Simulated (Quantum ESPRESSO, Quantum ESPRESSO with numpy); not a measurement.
# ZnSe (Stilleite): gap against V/V0, fitted and tested on a withheld row

System: ZnSe (Stilleite), 1 Zn and 1 Se in the cell, space group F-43m. Cell as run: a = 4.051, b = 4.051, c = 4.051 Å, angles 60.0, 60.0, 60.0°, 2 atoms. From the study “ZnSe (Stilleite): band edges against volume”.

Method: DFT PBE, scalar-relativistic, plane waves, PseudoDojo norm-conserving pseudopotentials, table sr-pbe-0.4.1-standard (Quantum ESPRESSO 7.5). Settings shared by all rows: cutoff 86 Ry, 6×6×6 k-mesh. A parabola through the 5 volumes nearest rest with the conduction minimum at Γ gives dE_g/dlnV = -3.90 eV at V/V0 = 1, and the pressures give a bulk modulus of 58 GPa there, so the gap moves by 67 meV/GPa. Semilocal functionals usually give gaps that are too small, and light masses that are too light along with them. Spin–orbit coupling is left out, which can shift and split bands of the heavier elements.

Symmetry fixes shape and sites; hole masses are thermal values and scatter by a few per cent.

Computed values, one withheld:

```csv
V/V0,gap (eV)
0.88,1.6838
0.91,?
0.94,1.4071
0.96,1.3215
0.98,1.2390
1,1.1594
1.02,1.0827
1.04,1.0088
1.06,0.9374
```

What gap should the row at V/V0 = 0.91 hold? Fit a suitable law to the other rows.

**Law.** While the same band edges bound the gap, it moves smoothly with the deformation; a parabola in u = ln(V/0.98) holds the slope and its change. In symbols, E_g = c0 + c1 u + c2 u², with gap in eV.

**Fit.** Least squares on 8 rows gives c0 = 1.239, c1 = -3.96624 and c2 = 1.55021.

```csv
V/V0,u,computed,fit,computed − fit
0.88,-0.10763,1.6838,1.68385,-0.00005
0.94,-0.041673,1.4071,1.40698,0.00012
0.96,-0.020619,1.3215,1.32144,0.00006
0.98,0,1.2390,1.23900,0.00000
1,0.020203,1.1594,1.15950,-0.00010
1.02,0.040005,1.0827,1.08281,-0.00011
1.04,0.059423,1.0088,1.00879,0.00001
1.06,0.078472,0.9374,0.93731,0.00009
```

The slope at u = 0 is -3.97 eV per unit of ln V, the volume deformation potential of the gap.

**Prediction.** At V/V0 = 0.91, u = -0.074108, so the law predicts 1.54144 eV. The computed value is 1.5416 eV, 0.00016 above the prediction (under 0.1 % of it). The row lies between fitted rows, so this is an interpolation. The miss is 1.9 times the rms residual of the fit, 0.00008.

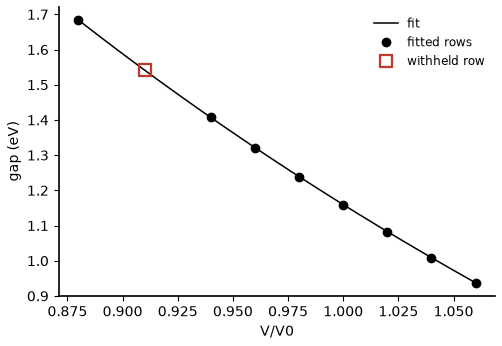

The rows, the fitted law and the withheld row.

Measured cost of this study's runs, whether or not they are used above (Quantum ESPRESSO's pw.x, PBE, ZnSe, 2 atoms, cutoff 86 Ry), all on 4 MPI ranks of Arm Neoverse V1, shared host:

| run | k-mesh | dense mesh | runs | wall time |
| --- | --- | --- | --- | --- |
| SCF | 6×6×6 | – | 11 | 6.4 to 8.4 s each |
| cell relaxation | 6×6×6 | – | 1 | 37 s |
| states at fixed density | 14×14×14 | 14×14×14 | 7 | 23 to 25 s each |
| bands at fixed density | – | – | 18 | 12 to 28 s each |
| states at fixed density | 16×16×16 | 16×16×16 | 2 | 31 s each |

Each time is that of one step. Some steps read the files of earlier runs, which need not all be listed here.

[Launcher and loader lines and one remark on files are left out of these logs.]

[Logs are printed without paths, hosts, clocks, repeated set-up lines and the standing remarks that a program may print on its own settings, such as how far it seeks lower states.]

[Hosts, paths, dates, database ids (printed as entryN), source tags and the programs' standing remarks are cut or masked in the printed files.]
